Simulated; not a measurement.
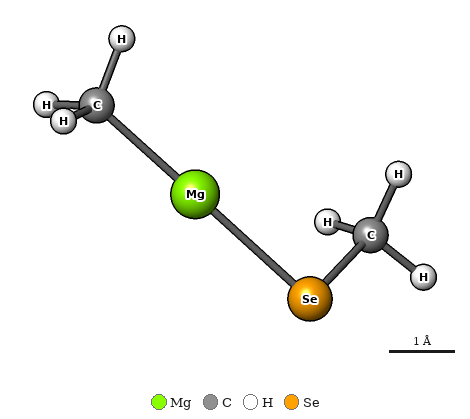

*The input geometry (ball-and-stick view, seen at a tilt). Sticks mark near contacts.*

# Run report: C2H6MgSe, single-point calculation

The run: single-point calculation of C2H6MgSe (MgMe(SeMe)). Method and program: RKS B3LYP5/def2-mTZVP.

The geometry comes from this level: PBE0-D4/def2-SVP. Figures and captions count atoms from 1; the log counts them from 0 in places.

Output:
```
Functional definition: B3LYP5
  name "B3LYP5"
  cite "Stephens, Devlin, Chabalowski & Frisch, J. Phys. Chem. 98, 11623 (1994) doi:10.1021/j100096a001"
  cite "Becke, Phys. Rev. A 38, 3098 (1988) doi:10.1103/PhysRevA.38.3098"
  cite "Lee, Yang & Parr, Phys. Rev. B 37, 785 (1988) doi:10.1103/PhysRevB.37.785"
  cite "Vosko, Wilk & Nusair, Can. J. Phys. 58, 1200 (1980) doi:10.1139/p80-159"
  parameter a0 = 0.2
  parameter ax = 0.72
  parameter ac = 0.81
  exchange = (1 - a0 - ax)*slater_x + ax*b88_x + a0*exact_x
  correlation = (1 - ac)*vwn5_c + ac*lyp_c
these checks for a lower state are left out or cut short: stability, starts, cluster_reference, orbital_swaps, neighbouring_geometries, increment
1040 factors; integrals over basis functions are off by at most 1.1e-3 eV
mean field evaluation 1: about -72948.5857 eV, gradient 7.6e1 eV
mean field evaluation 2: about -72931.0342 eV, gradient 9.8e1 eV
mean field evaluation 4: about -72962.0546 eV, gradient 7.5e0 eV
mean field evaluation 8: about -72962.2730 eV, gradient 2.6e-1 eV
mean field evaluation 16: about -72962.2732 eV, gradient 2.8e-5 eV
mean field -72962.27318881 eV, -2681.3140840839 hartree, gradient 4.4e-6 eV, S^2 0.000000; 0 other end points of the search recorded, 0 dependent functions left out
the calculation of the forces begins
reference -72962.27349183 eV, -2681.3140952195 hartree; 32, 32 occupied and 74, 74 virtual orbitals, 1040 factors
Total energy: -72962.27349183 eV, -2681.3140952195 hartree
Atom 0 at     0.251920    -0.921410     0.189862 Å, force     0.021377    -0.052841     0.101810 eV/Å
Atom 1 at     0.492594    -1.390404     2.210409 Å, force     0.038197    -0.071663     0.293157 eV/Å
Atom 2 at    -0.475938    -1.461788     2.733919 Å, force     0.281163     0.016332    -0.128138 eV/Å
Atom 3 at     1.094177    -0.631459     2.739071 Å, force    -0.171153    -0.222096    -0.128643 eV/Å
Atom 4 at     1.005024    -2.358763     2.342388 Å, force    -0.144806     0.272153    -0.012414 eV/Å
Atom 5 at    -0.027284    -0.387522    -2.177187 Å, force     0.080383    -0.347555    -0.126321 eV/Å
Atom 6 at    -0.513749     1.515934    -2.011004 Å, force    -0.173791     0.661072    -0.013111 eV/Å
Atom 7 at    -1.424513     1.652336    -1.413700 Å, force     0.276743    -0.012490    -0.182444 eV/Å
Atom 8 at    -0.709993     1.877094    -3.029080 Å, force     0.058071    -0.088339     0.324134 eV/Å
Atom 9 at     0.307771     2.105983    -1.584669 Å, force    -0.266186    -0.154572    -0.128031 eV/Å
Dipole moment:    -0.020621     0.159534     0.348851 e Å
Checks for a lower state left out: stability, starts, cluster_reference, orbital_swaps, neighbouring_geometries, increment
```

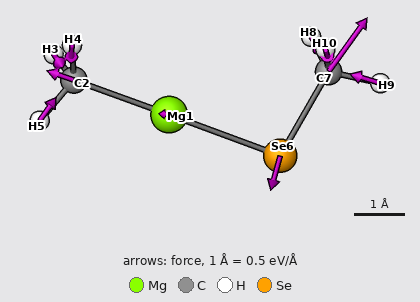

*Forces on the atoms as pink arrows (ball-and-stick view, seen on its broad side; atoms are numbered from 1 in the order of the input).*

The largest act on C7 (0.68 eV/Å); Se6 (0.38 eV/Å); H9 (0.34 eV/Å); H8, H10 (0.33 eV/Å), among others. The geometry is not a stationary point of this energy.

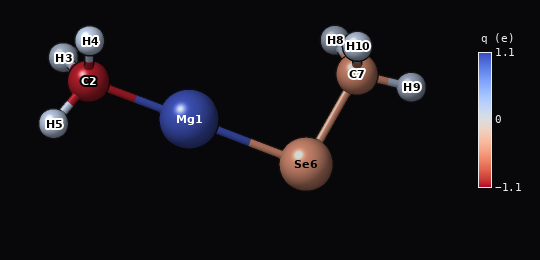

*Mulliken charges, as the colour of each atom (ball-and-stick view, seen at a tilt; atoms are numbered from 1 in the order of the input; Mulliken charges depend strongly on the basis).*

By element: Mg +1.03, C −1.05 to −0.53, H +0.17 to +0.19 and Se −0.50 e.

The run was set up as follows.

Input:
```yaml
crystal:
  periodic: [false, false, false]
  atoms:
    - {symbol: Mg, position_ang: [0.251920, -0.921410, 0.189862]}
    - {symbol: C, position_ang: [0.492594, -1.390404, 2.210409]}
    - {symbol: H, position_ang: [-0.475938, -1.461788, 2.733919]}
    - {symbol: H, position_ang: [1.094177, -0.631459, 2.739071]}
    - {symbol: H, position_ang: [1.005024, -2.358763, 2.342388]}
    - {symbol: Se, position_ang: [-0.027284, -0.387522, -2.177187]}
    - {symbol: C, position_ang: [-0.513749, 1.515934, -2.011004]}
    - {symbol: H, position_ang: [-1.424513, 1.652336, -1.413700]}
    - {symbol: H, position_ang: [-0.709993, 1.877094, -3.029080]}
    - {symbol: H, position_ang: [0.307771, 2.105983, -1.584669]}
basis:
  gaussian: {orbitals: def2-mTZVP}
hamiltonian: {xc: {name: B3LYP5}}
scf: {lower_state_search: off}
output: {forces: true}
```

Launch command:
```bash
dft run in.yaml --threads 4 --pin off --events-out ev --progress --plain --max-ram 3916MiB
```

Results in brief:

| quantity | value |
| --- | --- |
| outcome | converged |
| total energy | −72962.2735 eV |
| largest force (length of the vector) | 0.684 eV/Å |
| dipole moment | 1.85 D |
| hardware | 4 threads of Arm Neoverse V2, 23 GiB of memory available, shared host |
| wall time | 1.1 s (CPU time 3.6 s) |
| peak memory | 0.17 GiB |
